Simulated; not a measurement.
# Formation energy and levels of the substitutional impurity B_N in AlN (F-43m), part 2 of 2

Wanted: the transition levels of a substitutional impurity in AlN (F-43m), from a cell of 54 host atoms with 1 N taken out and 1 B put in.

Place-levels on r2SCAN runs: charge-transition levels and formation energies with image-charge correction and potential alignment at the atomic sites; PAW set soft_1.

So far: Set-up; Charge states.

### Step 3. Placing the levels, r2SCAN

A charged cell interacts with its images and the background, and its potential has another zero than the host's. place-levels removes the first by a point-charge model, screened by the static dielectric constant since the ions have relaxed around the charge, and the second by comparing potentials at atoms far from the defect.

The host is a run of the defect-free crystal in the same cutoffs, grids and k-points, so that basis and sampling errors cancel in part in the differences. The host is run in a cell of 2 atoms on a matching mesh. Its band edges are searched through the zone by a band path, so the gap is smaller than, or equal to, that on the mesh. Chemical potentials are energies per atom of N (N2 molecule) and B (alpha-rhombohedral (B12)), run with the same functional and cutoff.

Contents of levels.point.yaml:

```yaml
host:
  run: host.point.run
states: [qm2.point.run, qm1_M1.point.run, q0.point.run, q0_M2.point.run, qp1_M1.point.run, qp1_M3.point.run]
geometry_from:
  qm2.point.run: qm2.relax.run
  qm1_M1.point.run: qm1_M1.relax.run
  q0.point.run: q0.relax.run
  q0_M2.point.run: q0_M2.relax.run
  qp1_M1.point.run: qp1_M1.relax.run
  qp1_M3.point.run: qp1_M3.relax.run
  host.point.run: host.relax.run
chemical_potentials:
  "N":
    energy: -384.814403
    dataset: "<sha256 of the dataset>"
  B:
    energy: -156.554104
    dataset: <sha256 of the dataset>
epsilon: 4.64
static_epsilon: 8.51
vertical:
  - { from: qm2.point.run, to: qm2.point_neutral.run }
  - { from: qm1_M1.point.run, to: qm1_M1.point_neutral.run }
  - { from: qp1_M1.point.run, to: qp1_M1.point_neutral.run }
  - { from: qp1_M3.point.run, to: qp1_M3.point_neutral.run }
```

Launch:

```sh
$ dft place-levels levels.point.yaml -- --threads 4 --pin off --max-ram 7536MiB
```

The log of the run:

```text
[... repeated set-up lines and file paths are left out, and long positions are rounded to six places ...]
(+1/0) 1.664 eV above the valence edge, 2.254 eV under the conduction edge
(0/-1) 2.492 eV above the valence edge, 1.426 eV under the conduction edge
(-1/-2) 3.520 eV above the valence edge, 0.399 eV under the conduction edge
formation energy of charge +1: +5.923 eV with the Fermi level at the valence edge
formation energy of charge 0: +7.588 eV with the Fermi level at the valence edge
formation energy of charge -1: +10.080 eV with the Fermi level at the valence edge
formation energy of charge -2: +13.600 eV with the Fermi level at the valence edge
vertical -2 to 0: no energy, since no alignment is typed
  the change from vertical[0].from (qm2.point.run) to vertical[0].to (qm2.point_neutral.run): by its potential at epsilon 4.64 it stands at 0.416 0.416 0.416, with an rms radius of about 1.7 Å (1.0 1.0 1.0 Å across the planes of the cell's vectors); [...]
vertical -1 to 0: no energy, since no alignment is typed
  the change from vertical[1].from (qm1_M1.point.run) to vertical[1].to (qm1_M1.point_neutral.run): by its potential at epsilon 4.64 it stands at 0.418 0.410 0.418, with an rms radius of about 2.0 Å (1.1 1.2 1.1 Å across the planes of the cell's vectors); [...]
vertical +1 to 0: no energy, since no alignment is typed
  the change from vertical[2].from (qp1_M1.point.run) to vertical[2].to (qp1_M1.point_neutral.run): by its potential at epsilon 4.64 it stands at 0.414 0.410 0.415, with an rms radius of about 0.7 Å (0.5 0.0 0.5 Å across the planes of the cell's vectors); [...]
vertical +1 to 0: no energy, since no alignment is typed
  the change from vertical[3].from (qp1_M3.point.run) to vertical[3].to (qp1_M3.point_neutral.run): by its potential at epsilon 4.64 it stands at 0.414 0.414 0.413, with an rms radius of about 0.8 Å (0.4 0.5 0.4 Å across the planes of the cell's vectors); [...]
  edges by r2scan, gap 3.918 eV; the host is sampled to repeats of 18.54 Å
  the defect's cells are sampled to repeats of 18.54 Å, like sampling
  charge +1: -24840.3514 eV with its correction of +0.269 eV, at epsilon 8.51, aligned at sites: -0.0265 eV, mean over 19 atomic sites at or beyond 4.63 Å from the host's site at [0.4168, 0.4168, 0.4168] by the defect at [0.4167, 0.4167, 0.4167], with [...]
  charge 0: +0.000 eV for its dipole among its images, +0.000 omitted
  charge -1: -24822.7933 eV with its correction of +0.281 eV, at epsilon 8.51, aligned at sites: +0.0145 eV, mean over 19 atomic sites at or beyond 4.63 Å from the host's site at [0.4168, 0.4168, 0.4168] by the defect at [0.4167, 0.4167, 0.4167], with [...]
  charge -2: -24812.5729 eV with its correction of +1.124 eV, at epsilon 8.51, aligned at sites: +0.0298 eV, mean over 19 atomic sites at or beyond 4.63 Å from the host's site at [0.4168, 0.4168, 0.4168] by the defect at [0.4167, 0.4167, 0.4167], with [...]
  charge +1: states[4] (qp1_M1.point.run) stands 0.295 eV higher, with a moment of 1.00 μB against 3.00
  charge 0: states[2] (q0.point.run) stands 0.656 eV higher, with a moment of 0.00 μB against 2.00
  of states[5] (qp1_M3.point.run): its alignment with the host at atomic sites is doubtful: the mean over the far sites moves by -0.0676 eV from their farther parts to their nearer, more than 0.05 eV. [...]
  of states[3] (q0_M2.point.run): its alignment with the host at atomic sites is doubtful: the mean over the far sites moves by +0.0762 eV from their farther parts to their nearer, more than 0.05 eV. [...]
  of states[1] (qm1_M1.point.run): its alignment with the host at atomic sites is doubtful: the mean over the far sites moves by +0.2109 eV from their farther parts to their nearer, more than 0.05 eV. [...]
  of states[0] (qm2.point.run): it parts from the run that its charge is read beside by 2 carriers, of which the mean alone is read, by its potential at epsilon 4.64, taken for that of held ions (one typed too small widens it): that is narrow, but one of them [...]
  of states[4] (qp1_M1.point.run): its alignment with the host at atomic sites is doubtful: the mean over the far sites moves by -0.0675 eV from their farther parts to their nearer, more than 0.05 eV. [...]
  of states[2] (q0.point.run): its alignment with the host at atomic sites is doubtful: the mean over the far sites moves by +0.0655 eV from their farther parts to their nearer, more than 0.05 eV. [...]
  of vertical[0].from (qm2.point.run): it parts from the run that its charge is read beside by 2 carriers, of which the mean alone is read, by its potential at epsilon 4.64, taken for that of held ions (one typed too small widens it): that is narrow, but one [...]
  vertical[0].to (qm2.point_neutral.run): levels filled in part (TS 0.019 eV): its energy is of no whole electron's
  of vertical[1].from (qm1_M1.point.run): stability_check_not_made
  vertical[1].to (qm1_M1.point_neutral.run): levels filled in part (TS 0.005 eV): its energy is of no whole electron's
  of vertical[2].from (qp1_M1.point.run): stability_check_not_made
  vertical[2].to (qp1_M1.point_neutral.run): levels filled in part (TS 0.015 eV): its energy is of no whole electron's
  of vertical[3].from (qp1_M3.point.run): stability_check_not_made
  vertical[3].to (qp1_M3.point_neutral.run): levels filled in part (TS 0.019 eV): its energy is of no whole electron's
```

Wall time 0.67 s (4 threads of Arm Neoverse V1, shared host).

Levels between the charges placed, in eV above the valence top:

|  | gap (eV) | (+1/0) | (0/−1) | (−1/−2) |
| --- | --- | --- | --- | --- |
| r2SCAN | 3.92 | 1.66 | 2.49 | 3.52 |

Corrections by state:

| charge | moment (μB) | image terms and alignment (eV) | band filling (eV) | ε used | over the lowest of its charge, as the program ranks them, band filling apart (eV) |
| --- | --- | --- | --- | --- | --- |
| +1 | 3.0 | 0.269 | - | 8.51 | 0.000 |
| 0 | 2.0 | 0.000 | - | - | 0.000 |
| −1 | 1.0 | 0.281 | - | 8.51 | 0.000 |
| −2 | 0.0 | 1.124 | - | 8.51 | 0.000 |
| +1 | 1.0 | 0.266 | - | 8.51 | 0.295 |
| 0 | 0.0 | 0.000 | - | - | 0.656 |

The charged structures listed were also run neutral, and place-levels reads from each pair, by the potential or the spins, how wide the charge is by which they differ; that can be the carrier of either run.

| charge | rms radius (Å) | spread where it is widest against the cell (Å) | wide from (Å) | reading |
| --- | --- | --- | --- | --- |
| +1 | 0.8 | 0.46 | 1.31 | narrow |
| −1 | 2.0 | 1.16 | 1.31 | narrow |
| −2 | 1.7 | 1.00 | 1.31 | narrow |

The neutral runs of these pairs need not share the spin of the lowest neutral state, and very wide values only mean spread over the cell.

From the program's caveats on the states, each cut to its opening words:

- charge +1 (3 μB): its alignment with the host at atomic sites is doubtful: the mean over the far sites moves by -0.0676 eV from their farther parts to their nearer, more than [...]
- charge +1 (3 μB), 0 (2 μB), −1 (1 μB), +1 (1 μB): flagged: stability check not made
- charge 0 (2 μB): its alignment with the host at atomic sites is doubtful: the mean over the far sites moves by +0.0762 eV from their farther parts to their nearer, more than [...]
- charge −1 (1 μB): its alignment with the host at atomic sites is doubtful: the mean over the far sites moves by +0.2109 eV from their farther parts to their nearer, more than [...]
- charge −2: it parts from the run that its charge is read beside by 2 carriers, of which the mean alone is read, by its potential at epsilon 4.64, taken for that of held [...]
- charge −2: its alignment with the host at atomic sites is doubtful: the mean over the far sites moves by +0.3349 eV from their farther parts to their nearer, more than [...]
- charge +1 (1 μB): its alignment with the host at atomic sites is doubtful: the mean over the far sites moves by -0.0675 eV from their farther parts to their nearer, more than [...]
- charge 0: its alignment with the host at atomic sites is doubtful: the mean over the far sites moves by +0.0655 eV from their farther parts to their nearer, more than [...]

The host's formation energy from the elements is -1.603 eV per atom; it sets how far the chemical potentials can move.

Limit set by the element alone; other compounds of these elements are not counted. Chemical potentials from the elements' reference states: Al 0.00 eV, N -3.21 eV, B 0.00 eV. Formation energy by charge state (Al-rich; gap 3.92 eV):

| charge | at valence top (eV) | at conduction bottom (eV) | correction included (eV) |
| --- | --- | --- | --- |
| +1 | 2.72 | 6.64 | 0.27 |
| 0 | 4.38 | 4.38 | 0.00 |
| −1 | 6.87 | 2.96 | 0.28 |
| −2 | 10.39 | 2.56 | 1.12 |

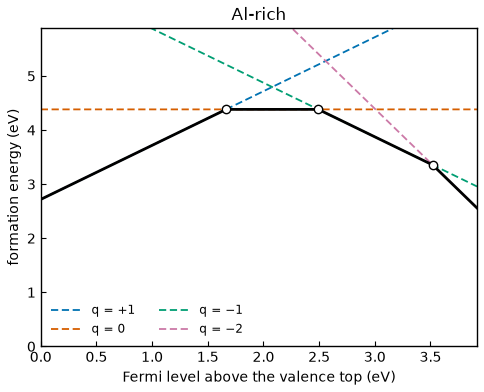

Formation energy against Fermi level; the thick line follows the lowest charge state and circles mark the transition levels.

Limit set by the element alone; other compounds of these elements are not counted. Chemical potentials from the elements' reference states: N 0.00 eV, Al -3.21 eV, B 0.00 eV. Formation energies (N-rich), with the Fermi level at the valence top and at the conduction bottom (gap 3.92 eV):

| charge | at valence top (eV) | at conduction bottom (eV) | correction included (eV) |
| --- | --- | --- | --- |
| +1 | 5.92 | 9.84 | 0.27 |
| 0 | 7.59 | 7.59 | 0.00 |
| −1 | 10.08 | 6.16 | 0.28 |
| −2 | 13.60 | 5.76 | 1.12 |

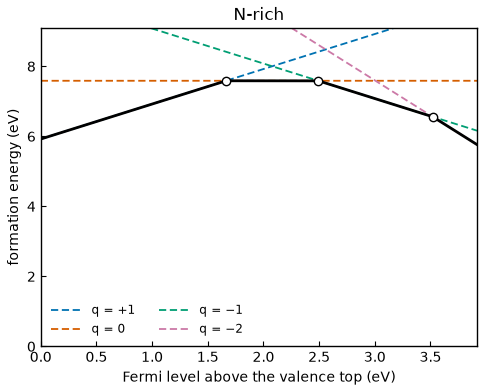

Formation energy against Fermi level; the thick line follows the lowest charge state and circles mark the transition levels.

### Step 4. Effect of the sampling

The relaxations' own energies give the levels at their sampling, for comparison.

Contents of levels.relax_mesh.yaml:

```yaml
host:
  run: host.relax.run
states: [qm2.relax.run, qm1_M1.relax.run, q0.relax.run, q0_M2.relax.run, qp1_M1.relax.run, qp1_M3.relax.run]
chemical_potentials:
  "N":
    energy: -384.814403
    dataset: "<sha256 of the dataset>"
  B:
    energy: -156.554104
    dataset: <sha256 of the dataset>
```

Launch:

```sh
$ dft place-levels levels.relax_mesh.yaml -- --threads 4 --pin off --max-ram 7536MiB
```

The log of the run:

```text
(+1/0) 1.645 eV above the valence edge, 2.225 eV under the conduction edge
(0/-1) 2.714 eV above the valence edge, 1.156 eV under the conduction edge
(-1/-2) 3.681 eV above the valence edge, 0.189 eV under the conduction edge
formation energy of charge +1: +5.656 eV with the Fermi level at the valence edge
formation energy of charge 0: +7.301 eV with the Fermi level at the valence edge
formation energy of charge -1: +10.015 eV with the Fermi level at the valence edge
formation energy of charge -2: +13.696 eV with the Fermi level at the valence edge
  edges by r2scan, gap 3.870 eV; the host is sampled to repeats of 9.27 Å
[... the lines on each state left out ...]
```

Wall time 0.2 s (4 threads).

Levels between neighbouring charges, in eV above the valence top:

|  | gap (eV) | (+1/0) | (0/−1) | (−1/−2) |
| --- | --- | --- | --- | --- |
| one point at (¼, ¼, ¼) | 3.87 | 1.64 | 2.71 | 3.68 |
| a 2×2×2 shifted mesh | 3.92 | 1.66 | 2.49 | 3.52 |

Going from one point at (¼, ¼, ¼) to a 2×2×2 shifted mesh moves the levels that carry no band-filling term by up to 0.22 eV and formation energies against the elements by up to 0.29 eV.

### Step 5. Results

```
gap of the host                                                          : 3.92 eV (r2SCAN)
level (plus 1/0)                                                         : 1.66 eV above the valence top
level (0/minus 1)                                                        : 2.49 eV above the valence top
level (minus 1/minus 2)                                                  : 3.52 eV above the valence top
lowest of the charges placed, just above the valence top (0.02 eV)       : +1
lowest of the charges placed, just below the conduction bottom (0.02 eV) : −2
lowest formation energy at mid-gap of the charges run, Al-rich           : 4.38 eV
lowest formation energy at mid-gap of the charges run, N-rich            : 7.59 eV
```

**Reading.** Of the charges placed (−2, −1, 0 and +1), the lowest changes at 1.66 eV (+1/0), 2.49 eV (0/−1) and 3.52 eV (−1/−2) above the valence top, in a gap of 3.92 eV. (−1/−2) lies nearer to a band edge than the share of the finite-size correction in it (0.84 eV), and that correction holds for a localised charge alone. Charges above +1 and below −2 were not placed, so these runs say nothing of levels that involve them. States placed: +1 at 3 μB and 1 μB; 0 at 2 μB and 0 μB; −1 at 1 μB; −2 at 0 μB. Other spin states or structures, where not listed, weren't placed. B is taken at its element; compounds, which aren't counted here, bound the chemical potentials and would shift these formation energies. Going from one point at (¼, ¼, ¼) to a 2×2×2 shifted mesh moves the levels that carry no band-filling term by up to 0.22 eV and formation energies against the elements by up to 0.29 eV. The program doubts the alignment of potentials for at least one state, a sign that the cell is small. What this leaves open: r2SCAN makes the gap too small and tends to spread out bound carriers; where a gas molecule sets a chemical potential or the host's formation energy, its binding is uncorrected; force components of up to 0.24 eV/Å remain in a run at the final settings.

[Logs are printed without paths, hosts, clocks, repeated set-up lines and the standing remarks that a program may print on its own settings, such as how far it seeks lower states.]

[Hosts, paths, dates, database ids (printed as entryN), source tags and the programs' standing remarks are cut or masked in the printed files.]

[Where a table of states has a column of steps, it counts the stored structures, which are thinned; the runs took as many ionic steps or more.]

[A defect's name tells the site on which it was built; relaxed atoms can leave that site.]

[For some hosts the program warned that the k-mesh of the response run may be too coarse for force constants and the static dielectric constant; such warnings are not shown here.]
